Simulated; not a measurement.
# Nudged elastic band, with input and output: C$_{2}$H$_{8}$AlFS

System: C$_{2}$H$_{8}$AlFS.
Method: RKS PBE0-D4/def2-SVP.

Figures and captions count atoms from 1; the log counts them from 0 in places.

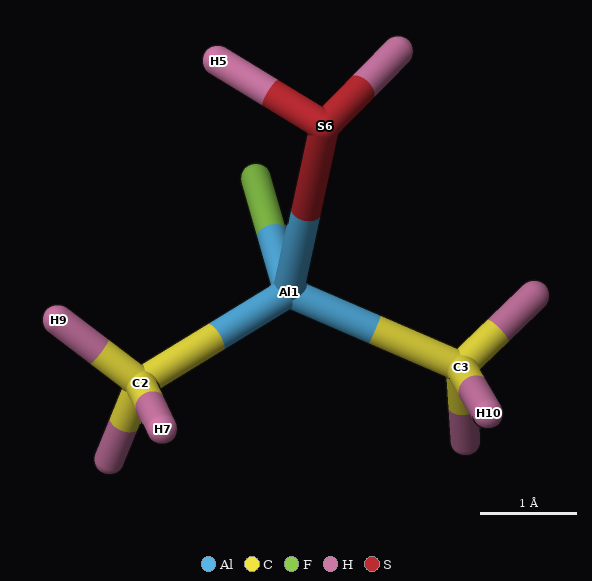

Fig. 1: The starting structure (stick view, seen at a tilt; atoms are numbered from 1 in the order of the input). Sticks mark near contacts. Bond lengths as drawn: Al–C 1.96 Å, Al–F 1.68 Å, Al–S 2.59 Å, C–H 1.09 to 1.10 Å and H–S 1.34 Å.

Results in brief:

| quantity | value |
| --- | --- |
| outcome | converged |
| highest image above the start | 0.635 eV |
| highest image above the end | 1.438 eV |
| dipole moment (one image of the band) | 1.88 D |
| hardware | 8 threads of Arm Neoverse V2, 23 GiB of memory available, shared host |
| wall time | 87 s (CPU time 10 min) |
| peak memory | 0.66 GiB |

Input:
```yaml
crystal:
  periodic: [false, false, false]
  atoms:
    - {symbol: Al, position_ang: [-0.294157, -0.345612, 0.216671]}
    - {symbol: C, position_ang: [1.367208, -0.599221, 1.217066]}
    - {symbol: C, position_ang: [-0.497870, -0.823244, -1.668890]}
    - {symbol: F, position_ang: [-1.704133, -0.343463, 1.127925]}
    - {symbol: H, position_ang: [-0.528440, 2.406612, 1.313925]}
    - {symbol: S, position_ang: [-0.277533, 2.231368, 0.005038]}
    - {symbol: H, position_ang: [2.241349, -0.240847, 0.663896]}
    - {symbol: H, position_ang: [1.537050, -1.662597, 1.418544]}
    - {symbol: H, position_ang: [1.355076, -0.094345, 2.187866]}
    - {symbol: H, position_ang: [0.346718, -0.480247, -2.275036]}
    - {symbol: H, position_ang: [-0.548654, -1.911187, -1.786988]}
    - {symbol: H, position_ang: [-1.413334, -0.417316, -2.109949]}
    - {symbol: H, position_ang: [-1.583381, 2.280197, -0.310068]}
basis:
  gaussian: {orbitals: def2-SVP}
hamiltonian: {xc: pbe0, dispersion: d4}
neb:
  images: 5
  climbing: true
  max_iterations: 40
  initial_path: idpp
  final_atoms:
    - {symbol: Al, position_ang: [-1.135966, 0.220732, -0.251423]}
    - {symbol: C, position_ang: [1.452375, -0.177850, 1.276817]}
    - {symbol: C, position_ang: [-0.361193, -0.751049, -1.731585]}
    - {symbol: F, position_ang: [-1.912073, -0.561723, 0.983768]}
    - {symbol: H, position_ang: [1.169766, 0.811629, 0.904548]}
    - {symbol: S, position_ang: [-1.290052, 2.399022, -0.239800]}
    - {symbol: H, position_ang: [1.998041, -0.720628, 0.506682]}
    - {symbol: H, position_ang: [0.577301, -0.751519, 1.590598]}
    - {symbol: H, position_ang: [2.090556, -0.031370, 2.147916]}
    - {symbol: H, position_ang: [0.465834, -0.197198, -2.183097]}
    - {symbol: H, position_ang: [0.008794, -1.730277, -1.418971]}
    - {symbol: H, position_ang: [-1.108170, -0.916119, -2.514116]}
    - {symbol: H, position_ang: [-1.955311, 2.406451, 0.928666]}
```

Run as:
```bash
dft run in.yaml --threads 8 --pin off --events-out ev --progress --plain --max-ram 19148MiB
```

Output:
```
Functional definition: PBE0
  name "PBE0"
  cite "Adamo & Barone, J. Chem. Phys. 110, 6158 (1999) doi:10.1063/1.478522"
  cite "Perdew, Burke & Ernzerhof, Phys. Rev. Lett. 77, 3865 (1996) doi:10.1103/PhysRevLett.77.3865"
  parent pbe
  parameter a = 0.25
  parameter kappa = 0.804
  parameter beta = 0.06672455060314922
  exchange = (1 - a)*pbe_x(kappa = kappa, mu = beta*pi^2/3) + a*exact_x
  correlation = pbe_c(beta = beta)
1239 factors; integrals over basis functions are off by at most 3.9e-4 eV
mean field evaluation 1: about -22324.6274 eV, gradient 6.8e1 eV
mean field evaluation 2: about -22320.6209 eV, gradient 7.9e1 eV
mean field evaluation 4: about -22335.1475 eV, gradient 3.3e0 eV
mean field evaluation 8: about -22335.1854 eV, gradient 6.9e-2 eV
mean field evaluation 16: about -22335.1854 eV, gradient 2.3e-5 eV
mean field -22335.18536467 eV, -820.8029228193 hartree, gradient 2.3e-5 eV, S^2 0.000000; 0 other end points of the search recorded, 0 dependent functions left out
the calculation of the forces begins
reference -22335.18539589 eV, -820.8029239666 hartree; 29, 29 occupied and 89, 89 virtual orbitals, 1239 factors
1239 factors; integrals over basis functions are off by at most 1.1e-3 eV
mean field evaluation 32: about -22335.9991 eV, gradient 5.6e-5 eV
mean field -22335.99911415 eV, -820.8328275611 hartree, gradient 5.6e-5 eV, S^2 0.000000; 0 other end points of the search recorded, 0 dependent functions left out
[... from here on the field's lines of each further geometry are left out, up to the last ...]
WARN: NEB end point (image 0): max|allowed force component| = 3.315e-1 eV/Å (the criterion of neb.relax_end_points is 1.000e-2). That is over neb.f_tol: it is no minimum, so the barrier can be far off. Relax it first
WARN: NEB end point (image 6): max|allowed force component| = 3.869e-1 eV/Å (the criterion of neb.relax_end_points is 1.000e-2). That is over neb.f_tol: it is no minimum, so the barrier can be far off. Relax it first
NEB iter   1: max|band force component| = 3.693e0 eV/Å  barrier→ = 3.4040 eV  barrier← = 4.2066 eV  Δτ_max = 0.2000 Å  (192 SCF iters)
NEB iter   2: max|band force component| = 3.774e0 eV/Å  barrier→ = 1.9282 eV  barrier← = 2.7308 eV  Δτ_max = 0.2000 Å  (147 SCF iters)
NEB iter   3: max|band force component| = 8.267e0 eV/Å  barrier→ = 1.0766 eV  barrier← = 1.8792 eV  Δτ_max = 0.1013 Å  (142 SCF iters)
NEB iter   4: max|band force component| = 1.266e0 eV/Å  barrier→ = 0.7603 eV  barrier← = 1.5629 eV  Δτ_max = 0.2000 Å  (138 SCF iters)
NEB iter   5: max|band force component| = 8.402e-1 eV/Å  barrier→ = 0.5337 eV  barrier← = 1.3363 eV  Δτ_max = 0.2000 Å  (139 SCF iters)
NEB iter   6: max|band force component| = 1.832e0 eV/Å  barrier→ = 0.4834 eV  barrier← = 1.2860 eV  Δτ_max = 0.1000 Å  (136 SCF iters)
NEB iter   7: max|band force component| = 4.405e-1 eV/Å  barrier→ = 0.3201 eV  barrier← = 1.1227 eV  CI = image 3  Δτ_max = 0.2000 Å  (137 SCF iters)
NEB iter   8: max|band force component| = 7.242e-1 eV/Å  barrier→ = 0.4851 eV  barrier← = 1.2877 eV  CI = image 3  Δτ_max = 0.0995 Å  (138 SCF iters)
NEB iter   9: max|band force component| = 5.358e-1 eV/Å  barrier→ = 0.5454 eV  barrier← = 1.3480 eV  CI = image 3  Δτ_max = 0.1019 Å  (139 SCF iters)
NEB iter  10: max|band force component| = 3.088e-1 eV/Å  barrier→ = 0.6266 eV  barrier← = 1.4292 eV  CI = image 3  Δτ_max = 0.0965 Å  (140 SCF iters)
NEB iter  11: max|band force component| = 2.805e-1 eV/Å  barrier→ = 0.6364 eV  barrier← = 1.4390 eV  CI = image 3  Δτ_max = 0.0482 Å  (138 SCF iters)
NEB iter  12: max|band force component| = 1.431e-1 eV/Å  barrier→ = 0.6376 eV  barrier← = 1.4402 eV  CI = image 3  Δτ_max = 0.0200 Å  (127 SCF iters)
NEB iter  13: max|band force component| = 7.095e-2 eV/Å  barrier→ = 0.6360 eV  barrier← = 1.4386 eV  CI = image 3  Δτ_max = 0.0224 Å  (118 SCF iters)
the calculation of the forces begins
reference -22336.00919423 eV, -820.8331979971 hartree; 29, 29 occupied and 89, 89 virtual orbitals, 1239 factors
these checks for a lower state are left out or cut short: stability, starts, cluster_reference, orbital_swaps, neighbouring_geometries, increment
1239 factors; integrals over basis functions are off by at most 1.0e-3 eV
mean field -22336.00750823 eV, -820.8331360380 hartree, gradient 1.8e-6 eV, S^2 0.000000; 0 other end points of the search recorded, 0 dependent functions left out
the calculation of the forces begins
reference -22336.00754039 eV, -820.8331372195 hartree; 29, 29 occupied and 89, 89 virtual orbitals, 1239 factors
NEB iter  14: max|band force component| = 1.446e-2 eV/Å  barrier→ = 0.6354 eV  barrier← = 1.4380 eV  CI = image 3  CI's point: of a kind that is not told: the force calls were inconclusive, a negative curvature could not be distinguished from the path's own, the only one lies far off the path, or fixed occupations may fill a level only in part  Δτ_max = 0.0000 Å  (935 SCF iters)
```

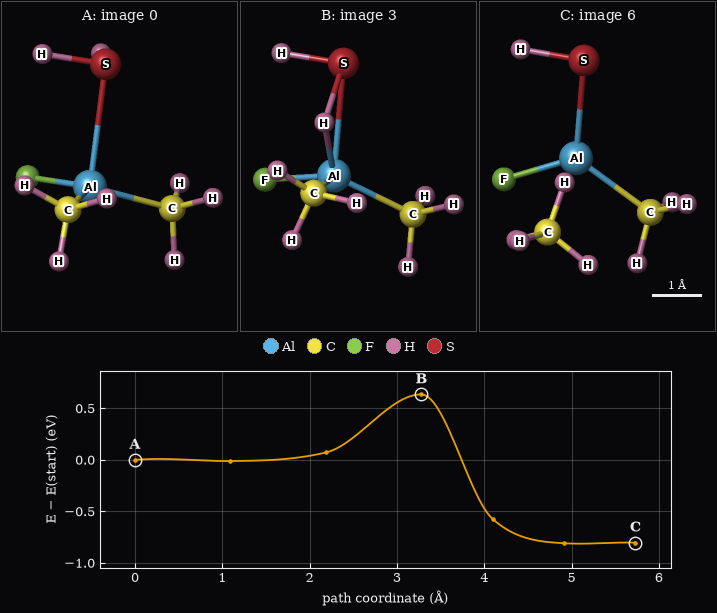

Fig. 2: Images of the last band (counted from 0; ball-and-stick, seen at a tilt) above the energy along the path; the line is a cubic interpolation that uses the forces. The highest image is number 3, 0.635 eV above the start and 1.438 eV above the end (the climbing image); the end lies 0.803 eV below the start. The path is 5.73 Å long. The band converged in 14 iterations. The end points carry forces over 0.1 eV/Å, so they aren't fully relaxed minima and the barriers are approximate.

```
Total energy: -22334.77557944 eV, -820.7878634897 hartree
Atom 0 at    -0.582921    -0.165835    -0.121252 Å, force     0.001578     0.009360     0.000310 eV/Å
Atom 1 at     0.852480    -0.030367     1.365923 Å, force     0.003966     0.012856    -0.003075 eV/Å
Atom 2 at     0.035865    -0.986818    -1.764072 Å, force    -0.002347    -0.000103     0.000797 eV/Å
Atom 3 at    -2.048837    -0.580203     0.588387 Å, force    -0.007642    -0.000339     0.001356 eV/Å
Atom 4 at     0.203324     1.270144     0.775342 Å, force     0.003732    -0.009055    -0.011620 eV/Å
Atom 5 at    -0.614000     2.247958    -0.170238 Å, force    -0.000752    -0.008107     0.006548 eV/Å
Atom 6 at     1.879528    -0.005751     0.970431 Å, force     0.000287    -0.001140    -0.000108 eV/Å
Atom 7 at     0.637775    -1.074354     1.672818 Å, force    -0.003786     0.000514     0.001622 eV/Å
Atom 8 at     0.827256     0.537799     2.309814 Å, force    -0.001224    -0.003943     0.004364 eV/Å
Atom 9 at     0.984568    -0.553727    -2.119619 Å, force     0.000231     0.000689     0.000161 eV/Å
Atom 10 at     0.193476    -2.070102    -1.631732 Å, force     0.004007     0.001805    -0.000218 eV/Å
Atom 11 at    -0.710441    -0.857770    -2.564630 Å, force     0.000719    -0.003067    -0.001969 eV/Å
Atom 12 at    -1.658173     2.269124     0.688829 Å, force     0.001231     0.000530     0.001832 eV/Å
Dipole moment:     0.343436     0.124713     0.138522 e Å
```

The last band as extended XYZ (Å, eV, eV/Å):
```
13
Properties=species:S:1:pos:R:3:forces:R:3 image=0 energy=-22335.41094
Al   -0.2942   -0.3456    0.2167    0.3253  -0.1250  -0.2009
C     1.3672   -0.5992    1.2171   -0.2363   0.0814  -0.1408
C    -0.4979   -0.8232   -1.6689    0.0246   0.1113   0.2647
F    -1.7041   -0.3435    1.1279   -0.3315   0.0211   0.2122
H    -0.5284    2.4066    1.3139   -0.0236   0.0492   0.2059
S    -0.2775    2.2314    0.0050    0.2111  -0.0205  -0.1349
H     2.2413   -0.2408    0.6639    0.2327   0.0890  -0.1441
H     1.5371   -1.6626    1.4185    0.0351  -0.2748   0.0459
H     1.3551   -0.0943    2.1879   -0.0026   0.1315   0.2621
H     0.3467   -0.4802   -2.2750    0.2236   0.0851  -0.1637
H    -0.5487   -1.9112   -1.7870   -0.0102  -0.2810  -0.0210
H    -1.4133   -0.4173   -2.1099   -0.2486   0.1056  -0.1193
H    -1.5834    2.2802   -0.3101   -0.1997   0.0271  -0.0660
13
Properties=species:S:1:pos:R:3:forces:R:3 image=1 energy=-22335.42214
Al   -0.3489   -0.3627    0.1091    0.0094   0.0004  -0.0069
C     1.1796   -0.4969    1.3253   -0.0027  -0.0048  -0.0049
C    -0.3133   -0.9200   -1.7637   -0.0030   0.0029   0.0023
F    -1.8736   -0.3505    0.8503   -0.0102   0.0000   0.0059
H    -0.0163    2.4884    1.0983   -0.0020   0.0078   0.0037
S    -0.4610    2.2427   -0.1541    0.0043  -0.0029  -0.0006
H     2.1119   -0.1162    0.8745    0.0006   0.0016   0.0030
H     1.3697   -1.5505    1.5947    0.0032   0.0019  -0.0003
H     1.0147    0.0440    2.2724    0.0017  -0.0018   0.0022
H     0.5814   -0.5482   -2.2908    0.0007  -0.0035  -0.0005
H    -0.2949   -2.0208   -1.8434   -0.0004  -0.0006  -0.0019
H    -1.1995   -0.5756   -2.3221    0.0005   0.0011   0.0018
H    -1.7498    2.1664    0.2494   -0.0021  -0.0022  -0.0038
13
Properties=species:S:1:pos:R:3:forces:R:3 image=2 energy=-22335.33882
Al   -0.4784   -0.3547    0.0109    0.0275  -0.0481   0.0229
C     0.9529   -0.3225    1.3551    0.0104  -0.0663   0.0137
C    -0.1247   -0.9810   -1.8013   -0.0110  -0.0078  -0.0058
F    -2.0435   -0.4987    0.6348   -0.0100   0.0212  -0.0174
H     0.2936    2.1261    0.8412    0.0202   0.2130   0.0256
S    -0.6134    2.2406   -0.1534   -0.0175  -0.0052  -0.0286
H     1.9340   -0.0825    0.9088   -0.0005  -0.0089   0.0132
H     1.0477   -1.3290    1.7952    0.0748  -0.0558   0.0470
H     0.7930    0.3637    2.2059   -0.0423  -0.0328  -0.0133
H     0.7997   -0.5365   -2.2080   -0.0123  -0.0018  -0.0072
H     0.0309   -2.0740   -1.7892   -0.0056  -0.0046  -0.0284
H    -0.9399   -0.7767   -2.5130   -0.0182   0.0067   0.0045
H    -1.6521    2.2251    0.7129   -0.0155  -0.0095  -0.0261
13
Properties=species:S:1:pos:R:3:forces:R:3 image=3 energy=-22334.77555
Al   -0.5829   -0.1658   -0.1213    0.0016   0.0094   0.0003
C     0.8525   -0.0304    1.3659    0.0040   0.0129  -0.0031
C     0.0359   -0.9868   -1.7641   -0.0023  -0.0001   0.0008
F    -2.0488   -0.5802    0.5884   -0.0076  -0.0003   0.0014
H     0.2033    1.2701    0.7753    0.0037  -0.0091  -0.0116
S    -0.6140    2.2480   -0.1702   -0.0008  -0.0081   0.0065
H     1.8795   -0.0058    0.9704    0.0003  -0.0011  -0.0001
H     0.6378   -1.0744    1.6728   -0.0038   0.0005   0.0016
H     0.8273    0.5378    2.3098   -0.0012  -0.0039   0.0044
H     0.9846   -0.5537   -2.1196    0.0002   0.0007   0.0002
H     0.1935   -2.0701   -1.6317    0.0040   0.0018  -0.0002
H    -0.7104   -0.8578   -2.5646    0.0007  -0.0031  -0.0020
H    -1.6582    2.2691    0.6888    0.0012   0.0005   0.0018
13
Properties=species:S:1:pos:R:3:forces:R:3 image=4 energy=-22335.98623
Al   -0.7782    0.0153   -0.3569   -0.2194   0.2197  -0.2218
C     0.8869    0.0925    1.5069    0.1123   0.1002   0.1194
C     0.1384   -0.9736   -1.7462   -0.0124   0.0236   0.0063
F    -1.9978   -0.6818    0.5574    0.0590  -0.0489   0.0586
H     0.3642    0.9207    0.9580    0.2582  -0.4033   0.1978
S    -0.9195    2.2384   -0.4710   -0.2733   0.0086  -0.2818
H     1.9106    0.0390    1.1213    0.0818  -0.0157   0.0698
H     0.4418   -0.9149    1.5382   -0.1696   0.1491  -0.1882
H     0.8592    0.4886    2.5275    0.1641  -0.0958   0.2046
H     1.0959   -0.5227   -2.0506    0.0009   0.0174   0.0213
H     0.3073   -2.0410   -1.5348   -0.0193   0.0360   0.0769
H    -0.5309   -0.9204   -2.6235    0.0416  -0.0333  -0.0397
H    -1.7781    2.2601    0.5739   -0.0237   0.0423  -0.0232
13
Properties=species:S:1:pos:R:3:forces:R:3 image=5 energy=-22336.21994
Al   -0.9283    0.0759   -0.4983   -0.0083   0.0077  -0.0101
C     0.9618    0.0552    1.5887    0.0103  -0.0033   0.0059
C     0.2081   -0.8877   -1.7325   -0.0027   0.0058  -0.0001
F    -1.9778   -0.7388    0.5228   -0.0006   0.0003   0.0049
H     0.5818    0.9496    1.0632    0.0203   0.0031   0.0050
S    -1.2635    2.2378   -0.6633   -0.0204   0.0022  -0.0126
H     1.9641   -0.1824    1.2131    0.0052  -0.0206   0.0008
H     0.2995   -0.8166    1.4817   -0.0114   0.0043  -0.0040
H     1.0002    0.3136    2.6551    0.0170  -0.0121   0.0057
H     1.1520   -0.3580   -1.9368   -0.0016   0.0073   0.0062
H     0.4486   -1.8993   -1.3698    0.0018   0.0076   0.0123
H    -0.3152   -1.0000   -2.6972    0.0075  -0.0070  -0.0026
H    -2.1313    2.2509    0.3734   -0.0170   0.0050  -0.0116
13
Properties=species:S:1:pos:R:3:forces:R:3 image=6 energy=-22336.21354
Al   -1.0323    0.0888   -0.5735    0.3869   0.2381  -0.3499
C     1.0362    0.0161    1.6423   -0.0403   0.0099  -0.0269
C     0.2239   -0.8326   -1.7174   -0.1664   0.1377   0.1787
F    -2.0500   -0.7397    0.4354   -0.3414  -0.2771   0.3690
H     0.7778    0.9584    1.1497   -0.0831   0.2251  -0.1334
S    -1.3930    2.2369   -0.7300    0.1285   0.0256  -0.1121
H     1.8293   -0.4848    1.0894    0.2222  -0.1391  -0.1502
H     0.1677   -0.6408    1.7290   -0.2418  -0.1535  -0.0058
H     1.3811    0.2547    2.6481    0.0967   0.0611   0.2724
H     1.0880   -0.2044   -1.9484    0.2323   0.1687  -0.0656
H     0.5818   -1.7569   -1.2579    0.0960  -0.2541   0.1259
H    -0.2482   -1.0992   -2.6680   -0.1366  -0.0670  -0.2425
H    -2.3623    2.2035    0.2012   -0.1531   0.0246   0.1404
```
